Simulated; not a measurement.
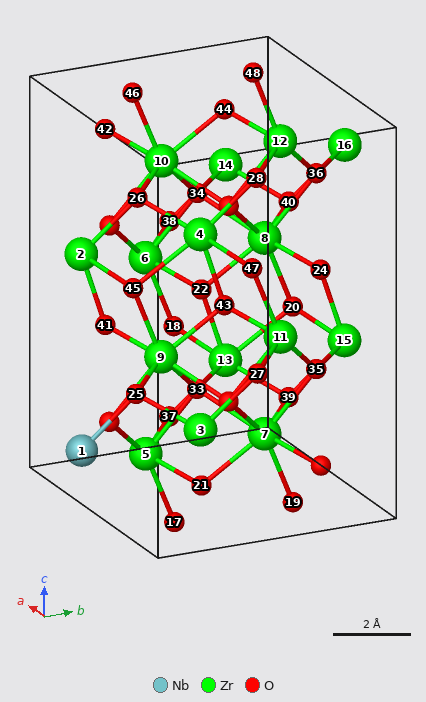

Fig. 1: The structure as given in the input (ball-and-stick view of the cell of the calculation, seen at an oblique angle; atoms are numbered from 1 in the order of the input). An atom can appear more than once, as a periodic image.

**Zr15NbO32: single-point calculation (part 1 of 3)**

- system: Zr15NbO32 (defect cell, 48 atoms in the cell)
- method: DFT PBE, scalar-relativistic, plane waves, PAW, spin-polarised

The structure derives from a Materials Project entry. Figures and captions count atoms from 1; the log counts them from 0 in places.

## Input file
```yaml
crystal:
  lattice:
    - [7.666092, 0.0, 0.0]
    - [0.0, 6.895578, 0.0]
    - [0.0, 0.0, 10.851681]
  atoms:
    - { symbol: Nb, position: [0.8261992472, 0.1249298346, 0.0703253971], spin: 0.42 }
    - { symbol: Zr, position: [0.8303792406, 0.1249887818, 0.5718441764] }
    - { symbol: Zr, position: [0.8298079294, 0.6251341965, 0.0720792838] }
    - { symbol: Zr, position: [0.830169164, 0.6250530638, 0.5714534535] }
    - { symbol: Zr, position: [0.3285258524, 0.1249205413, 0.1779697134] }
    - { symbol: Zr, position: [0.3302561584, 0.1249814022, 0.6788205609] }
    - { symbol: Zr, position: [0.3304325152, 0.6249843414, 0.1781921242] }
    - { symbol: Zr, position: [0.3297256704, 0.6249585544, 0.6788578788] }
    - { symbol: Zr, position: [0.6712929799, 0.3742560559, 0.3210774082] }
    - { symbol: Zr, position: [0.6704326677, 0.375633214, 0.8220101076] }
    - { symbol: Zr, position: [0.6713411655, 0.8757140564, 0.3210448419] }
    - { symbol: Zr, position: [0.6703738385, 0.8744292099, 0.8220955237] }
    - { symbol: Zr, position: [0.1710140218, 0.3749915356, 0.4284603479] }
    - { symbol: Zr, position: [0.1687993995, 0.3746635799, 0.9287972401] }
    - { symbol: Zr, position: [0.1709808377, 0.8749897908, 0.4284501796] }
    - { symbol: Zr, position: [0.1688328473, 0.8751838482, 0.928767852] }
    - { symbol: O, position: [0.1047049576, 0.1249061955, 0.0554316057], spin: 0.2 }
    - { symbol: O, position: [0.1101878747, 0.1250507962, 0.5550206649] }
    - { symbol: O, position: [0.1091984352, 0.6249568726, 0.0545208721] }
    - { symbol: O, position: [0.1103598541, 0.6249588842, 0.5545258007] }
    - { symbol: O, position: [0.3562374508, 0.3740477472, 0.0652107144] }
    - { symbol: O, position: [0.3579562676, 0.3749836135, 0.565797365] }
    - { symbol: O, position: [0.3562627447, 0.8758267005, 0.0652214643] }
    - { symbol: O, position: [0.3578508617, 0.874998123, 0.5658398491] }
    - { symbol: O, position: [0.8575748838, 0.3694671749, 0.1831290832], spin: 0.2 }
    - { symbol: O, position: [0.8575400471, 0.3752309143, 0.6846013284] }
    - { symbol: O, position: [0.8581486735, 0.8805258672, 0.1833339989], spin: 0.2 }
    - { symbol: O, position: [0.8575623311, 0.8748635539, 0.684599756] }
    - { symbol: O, position: [0.6118190222, 0.1248709333, 0.1936477289], spin: 0.2 }
    - { symbol: O, position: [0.6101093312, 0.1250020727, 0.6963257427] }
    - { symbol: O, position: [0.6112188562, 0.6251287917, 0.1951282369] }
    - { symbol: O, position: [0.6098379411, 0.6249983963, 0.6957616021] }
    - { symbol: O, position: [0.3910468634, 0.3749922029, 0.304016272] }
    - { symbol: O, position: [0.3899629009, 0.3750467746, 0.8051111156] }
    - { symbol: O, position: [0.3909877798, 0.8749546988, 0.3040651223] }
    - { symbol: O, position: [0.3899411825, 0.8749042151, 0.8051144624] }
    - { symbol: O, position: [0.1439768011, 0.1250051521, 0.3164219789] }
    - { symbol: O, position: [0.1426666654, 0.1249556125, 0.8158646813] }
    - { symbol: O, position: [0.1431297641, 0.6249644728, 0.3150469691] }
    - { symbol: O, position: [0.1412261629, 0.624939151, 0.8157395956] }
    - { symbol: O, position: [0.6433990715, 0.1249929291, 0.4341599278] }
    - { symbol: O, position: [0.6449762607, 0.125035855, 0.9347375719], spin: 0.2 }
    - { symbol: O, position: [0.6438404081, 0.6250316452, 0.4338422529] }
    - { symbol: O, position: [0.6430563923, 0.6249566486, 0.9350184839] }
    - { symbol: O, position: [0.8910854207, 0.3750224393, 0.4453781856] }
    - { symbol: O, position: [0.8890775043, 0.3716689281, 0.9461025012] }
    - { symbol: O, position: [0.8910722989, 0.8749771832, 0.4454680211] }
    - { symbol: O, position: [0.8890817313, 0.8782091667, 0.9460607019] }
magnetization:
  spin_polarized: true
basis:
  ecutwfc: 420
  fft_grid_basis: typed
kpoints:
  mp_grid: { grid: [2, 2, 1] }
hamiltonian:
  xc: pbe
  pseudopotentials: { kind: paw }
scf:
  occupations: { method: gaussian, width: 0.05 }
output:
  forces: true
  stress: false
  eigenvalues: true
  bader: true
  write_density: true
  volumetric_format: npy
  populations: true
```

Machine: 4 threads of Arm Neoverse V1, 24 GiB of memory available, shared host.

Launched with:
```bash
dft run input.yaml --threads 4 --pin off --max-ram 10240MiB --backend cpu --events-out ev --progress --plain --runs-dir out
```

## The program's output
```
Engine: dft, aarch64-unknown-linux-gnu
Pseudopotentials: kind: paw
Pseudopotential: Nb, paw, valence charge 13, recommended cutoff 420 eV (normal), Nb.paw
Pseudopotential: Zr, paw, valence charge 12, recommended cutoff 420 eV (normal), Zr.paw
Pseudopotential: O, paw, valence charge 6, recommended cutoff 420 eV (normal), O.paw
Functional definition: PBE
  parameter kappa = 0.804
  parameter beta = 0.06672455060314922
  exchange = pbe_x(kappa = kappa, mu = beta*pi^2/3)
  correlation = pbe_c(beta = beta)
Crystal: 48 atoms, lattice volume = 573.643 Å³
Basis set: ecut = 420 eV, 11187 PW (Γ), exchange–correlation on 108×96×150 points (8 copies of the dense FFT grid, shifted against one another)
Bands: 242, of which v1, the nominal top of the filled ones, is band 193 counted from 1 (192 counted from 0)
Symmetry: 1 space group operations
Space group: P1 (ITA 1), of the structure as read, at distance tolerance 8.3e-5 Å
Magnetic group: BNS 1.1 (UNI 1), of the structure as read, at distance tolerance 8.3e-5 Å
k-points: 4
Non-local potential: Nb, projectors of the file, l = 0: 3, l = 1: 2, l = 2: 2, l = 3: 1
Non-local potential: Zr, projectors of the file, l = 0: 3, l = 1: 2, l = 2: 2, l = 3: 2
Non-local potential: O, projectors of the file, l = 0: 2, l = 1: 2, l = 2: 1
PAW form: soft (Blöchl's): semilocal exchange-correlation on the pseudo side does not see the compensation charge
PAW one-centre angular grid: Nb, 590 points (default); XC on 64 Gauss nodes
PAW one-centre angular grid: Zr, 590 points (default); XC on 64 Gauss nodes
PAW one-centre angular grid: O, 110 points (default); XC on 64 Gauss nodes
Initial density: superposition of atomic densities (chi_scale 0.1, normalization cell, long waves kept (reshape's long-wave potential 0.10 eV rms))
Starting moments: Σ|m| = 1.42 μB on 6 of 48 sites
Initial wavefunctions: pseudopotential atomic-orbital guess
Functional: x = pbe(κ = 0.804, μ = 0.2195149727645171), c = pbe(β = 0.06672455060314922)
SCF iter   1: F=—  HF=-85540.822724 eV  |F-HF|=—  |Δ(HF+E_count)|=         —  Δρ=3.14e-2 (↑3.14e-2 ↓2.86e-2)  dr2=3.27e1  dr2_m=1.66e-1  M=0.143 μB ∫|m|=0.271 μB  β_m=0.30  ethr=3.10e-3  ⟨swp⟩=5.5  Hψ=7229  notcnv=0  defer=36
Mixer restart at iter 1: flushing history
preconditioner: auto → Kerker (q_TF=auto, 2.553 Å⁻¹)  [metal: Δε(μ)=0.012 eV  Ē_g=11.183 eV  σ=0.050 eV  W_gap=0.14  n_scr=158 (ndim 8)  ℏωp=24.9 eV  f_vac=0.000  D(μ)=16.43/eV (n_scr^D=114)]
spin=Collinear: Kerker preconditioning applied to the charge; magnetization (m = ρ↑ − ρ↓) channel mixes plain (no charge-response kernel on spin).
SCF iter   2: F=—  HF=-85542.334370 eV  |F-HF|=—  |Δ(HF+E_count)|=    1.51e0  Δρ=2.20e-2 (↑2.20e-2 ↓2.13e-2)  dr2=1.76e1  dr2_m=8.52e-2  M=0.201 μB ∫|m|=0.293 μB  β_m=0.62  ethr=3.10e-3  ⟨swp⟩=2.0  Hψ=2315  notcnv=0  defer=276
SCF iter   3: F=—  HF=-85548.358423 eV  |F-HF|=—  |Δ(HF+E_count)|=    6.02e0  Δρ=9.78e-3 (↑9.78e-3 ↓8.27e-3)  dr2=2.12e0  dr2_m=1.19e-1  M=1.000 μB ∫|m|=1.013 μB  β_m=0.69  ethr=3.10e-3  ⟨swp⟩=3.0  Hψ=2886  notcnv=0  defer=292
SCF iter   4: F=—  HF=-85548.332712 eV  |F-HF|=—  |Δ(HF+E_count)|=   2.57e-2  Δρ=5.36e-3 (↑5.36e-3 ↓3.62e-3)  dr2=5.56e-1  dr2_m=2.30e-2  M=1.000 μB ∫|m|=1.073 μB  β_m=0.84  ethr=5.50e-4  ⟨swp⟩=2.2  Hψ=3607  notcnv=0  defer=321
SCF iter   5: F=—  HF=-85548.517244 eV  |F-HF|=—  |Δ(HF+E_count)|=   1.85e-1  Δρ=2.89e-3 (↑2.89e-3 ↓2.65e-3)  dr2=1.89e-1  dr2_m=2.10e-3  M=1.000 μB ∫|m|=1.095 μB  β_m=0.81  ethr=1.44e-4  ⟨swp⟩=2.6  Hψ=3647  notcnv=0  defer=322
preconditioner: auto → Resta (q_TF=auto, 2.553 Å⁻¹)  ε∞=5.8  [insulator: Δε(μ)=0.129 eV  Ē_g=11.302 eV  σ=0.050 eV  W_gap=0.93  n_scr=158 (ndim 8)  ℏωp=24.9 eV  f_vac=0.015  D(μ)=1.28/eV (n_scr^D=2)  ε∞_Penn≈5.8]
spin=Collinear: Resta preconditioning applied to the charge; magnetization (m = ρ↑ − ρ↓) channel mixes plain (no charge-response kernel on spin).
SCF iter   6: F=—  HF=-85548.509768 eV  |F-HF|=—  |Δ(HF+E_count)|=   7.48e-3  Δρ=1.21e-3 (↑1.21e-3 ↓1.01e-3)  dr2=3.22e-2  dr2_m=1.36e-3  M=1.000 μB ∫|m|=1.095 μB  β_m=0.89  ethr=4.90e-5  ⟨swp⟩=2.0  Hψ=3469  notcnv=0  defer=328
SCF iter   7: F=—  HF=-85548.523106 eV  |F-HF|=—  |Δ(HF+E_count)|=   1.33e-2  Δρ=7.24e-4 (↑7.24e-4 ↓6.65e-4)  dr2=1.09e-2  dr2_m=1.68e-4  M=1.000 μB ∫|m|=1.092 μB  β_m=0.84  ethr=8.36e-6  ⟨swp⟩=2.0  Hψ=3422  notcnv=0  defer=329
SCF iter   8: F=—  HF=-85548.523984 eV  |F-HF|=—  |Δ(HF+E_count)|=   8.78e-4  Δρ=3.11e-4 (↑3.11e-4 ↓2.99e-4)  dr2=2.58e-3  dr2_m=1.95e-5  M=1.000 μB ∫|m|=1.090 μB  β_m=0.83  ethr=2.83e-6  ⟨swp⟩=2.0  Hψ=2967  notcnv=0  defer=329
SCF iter   9: F=—  HF=-85548.524096 eV  |F-HF|=—  |Δ(HF+E_count)|=   1.12e-4  Δρ=9.22e-5 (↑9.22e-5 ↓9.15e-5)  dr2=2.32e-4  dr2_m=1.42e-6  M=1.000 μB ∫|m|=1.089 μB  β_m=0.89  ethr=6.69e-7  ⟨swp⟩=2.0  Hψ=2746  notcnv=0  defer=329
SCF iter  10: F=—  HF=-85548.524193 eV  |F-HF|=—  |Δ(HF+E_count)|=   9.70e-5  Δρ=5.47e-5 (↑5.47e-5 ↓4.94e-5)  dr2=4.97e-5  dr2_m=3.97e-7  M=1.000 μB ∫|m|=1.089 μB  β_m=0.84  ethr=6.04e-8  ⟨swp⟩=2.0  Hψ=3476  notcnv=0  defer=329
SCF iter  11: F=—  HF=-85548.523451 eV  |F-HF|=—  |Δ(HF+E_count)|=   7.42e-4  Δρ=1.95e-5 (↑1.95e-5 ↓1.77e-5)  dr2=6.38e-6  dr2_m=9.46e-8  M=1.000 μB ∫|m|=1.089 μB  β_m=0.84  ethr=1.29e-8  ⟨swp⟩=2.0  Hψ=3479  notcnv=0  defer=329
SCF iter  12: F=—  HF=-85548.523454 eV  |F-HF|=—  |Δ(HF+E_count)|=   3.00e-6  Δρ=8.93e-6 (↑8.70e-6 ↓8.93e-6)  dr2=1.58e-6  dr2_m=4.52e-9  M=1.000 μB ∫|m|=1.089 μB  β_m=0.81  ethr=1.66e-9  ⟨swp⟩=2.0  Hψ=3146  notcnv=0  defer=329
SCF iter  13: F=—  HF=-85548.523454 eV  |F-HF|=—  |Δ(HF+E_count)|=   3.06e-7  Δρ=4.69e-6 (↑4.69e-6 ↓4.68e-6)  dr2=4.33e-7  dr2_m=1.27e-9  M=1.000 μB ∫|m|=1.089 μB  β_m=0.76  ethr=4.11e-10  ⟨swp⟩=2.0  Hψ=2948  notcnv=0  defer=329
SCF iter  14: F=—  HF=-85548.523454 eV  |F-HF|=—  |Δ(HF+E_count)|=   6.12e-8  Δρ=2.31e-6 (↑2.31e-6 ↓2.21e-6)  dr2=1.06e-7  dr2_m=3.79e-10  M=1.000 μB ∫|m|=1.089 μB  β_m=0.79  ethr=1.12e-10  ⟨swp⟩=2.0  Hψ=2770  notcnv=0  defer=329
SCF iter  15: F=-85548.523454 eV  HF=-85548.523454 eV  |F-HF|=3.29e-9  |Δ(HF+E_count)|=   2.30e-8  Δρ=9.00e-7 (↑9.00e-7 ↓8.55e-7)  dr2=2.03e-8  dr2_m=8.05e-11  M=1.000 μB ∫|m|=1.089 μB  ethr=2.60e-11  ⟨swp⟩=12.0  Hψ=7922  notcnv=0
SCF 1 converged in 15 iterations: F = -85548.523454 eV  dr2 = 2.03e-8
  greatest PAW one-centre occupation: 0.999 electrons in one spin orbital (limit 2), on the Nb atom at site 0 (counted from 0), in its partial waves of l = 0
```

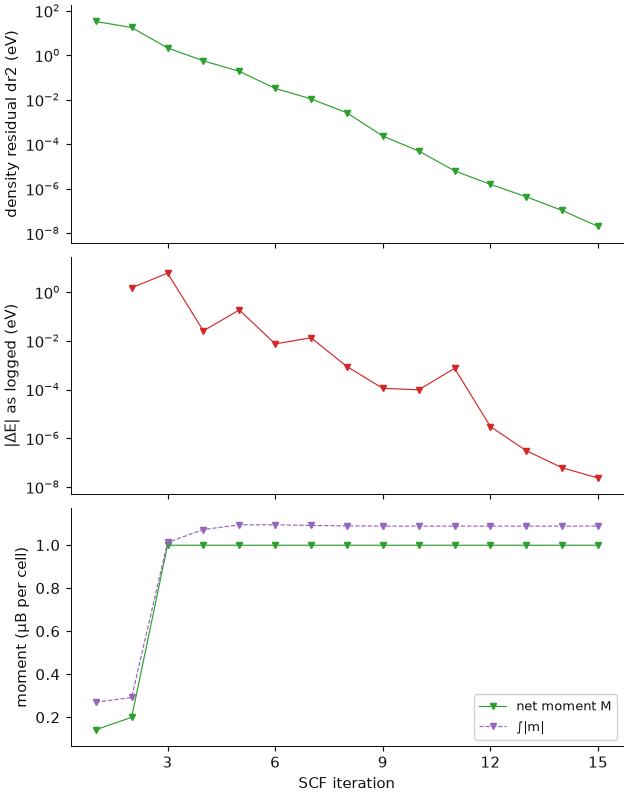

Fig. 2: Convergence of the self-consistent field: density residual dr2, size of the energy change and magnetic moment against the SCF iteration. The residual falls at every step. The net moment goes from 0.1 to 1.0 μB per cell.

```
SCF converged after 15 iterations
Magnetization: 1.0000 μB (193.0000 up, 192.0000 down)
Absolute magnetization: 1.0954 μB (∫|ρ↑−ρ↓|, with the PAW one-centre terms)
Spin contamination: 0.0027 ħ² per cell (⟨S²⟩ above its minimum at these occupations)
Per-site moments (μB) at R_I (Å): [(0.4210805170263138, 0.8347358637488294), (0.0006420098466483633, 0.8540849624304816), (0.008398227443387179, 0.8515719088820131), (0.0005234328588105641, 0.8524238484190035), (0.005803847287295441, 0.851280470450953), (0.00018532857050096162, 0.8533578616990978), (0.0007905624762087854, 0.852118470191652), (0.0008336317490384956, 0.8548395607166728), (0.008575215357893394, 0.8535214243444915), (0.007923088669154957, 0.8534751756363278), (0.008468968933655806, 0.8539027029045245), (0.007935939094537846, 0.8539337553679479), (0.0011506046958272183, 0.8528808978987101), (0.002170983909876381, 0.8509989463296388), (0.0011561014283108855, 0.8528925467956854), (0.0021940875007655835, 0.8511100824401646), (0.005474152748547192, 0.8832281121302534), (-3.675383901795193e-5, 0.8880274026950965), (0.0006178556056907875, 0.8869955098157578), (0.0001402570381151314, 0.8892708412240055), (0.00025709141085649594, 0.8509989463296388), (5.894821628955495e-5, 0.8528808978987101), (0.000274628670209925, 0.8511100824401646), (6.110176190445489e-5, 0.8528925467956854), (0.008716386107327126, 0.8535214243444915), (-4.122310438307013e-5, 0.8534751756363278), (0.008998592164990882, 0.8539027029045245), (-4.205666266931462e-5, 0.8539337553679479), (0.002692812948373708, 0.8742549450545475), (-0.0005161912772069158, 0.8884316500885142), (0.002414802188792238, 0.8838523395266209), (0.000286827711381393, 0.8890146041214009), (0.0005368616933531401, 0.8894990036031046), (0.0001912232166360908, 0.8901407594732319), (0.0005426311148129429, 0.8898059168820054), (0.00020810056077430377, 0.8900545913375323), (0.00045461729139003676, 0.851280470450953), (2.5726282744760834e-6, 0.8533578616990978), (0.00037106381550158307, 0.852118470191652), (0.0004399204247923878, 0.8548395607166728), (-0.0004923459447436379, 0.8540849624304816), (0.010665410496133463, 0.8347358637488294), (0.00027163982087487226, 0.8524238484190035), (0.006959972770871151, 0.8515719088820131), (0.0001906379966366365, 0.8884412818261727), (0.003202489751465745, 0.8869797743824248), (0.00019272631224117332, 0.8884163385497875), (0.0033538513490592487, 0.88677225385901)]
Free energy (F): -85548.523454 eV
Harris-Foulkes:  -85548.523454 eV  (|F-HF|=3.29e-9)
Internal energy: -85548.522569 eV  (E = F + TS)
E sigma→0 (E₀):  -85548.523012 eV
Entropy (-TS):   -0.000886 eV (-0.018 meV/atom)
Fermi energy:    13.513474 eV
```

The run behind this (48 atoms in its input) took 2.9 min (wall time) on 4 threads of Arm Neoverse V1. The machine was shared with other jobs. The program was a development build.
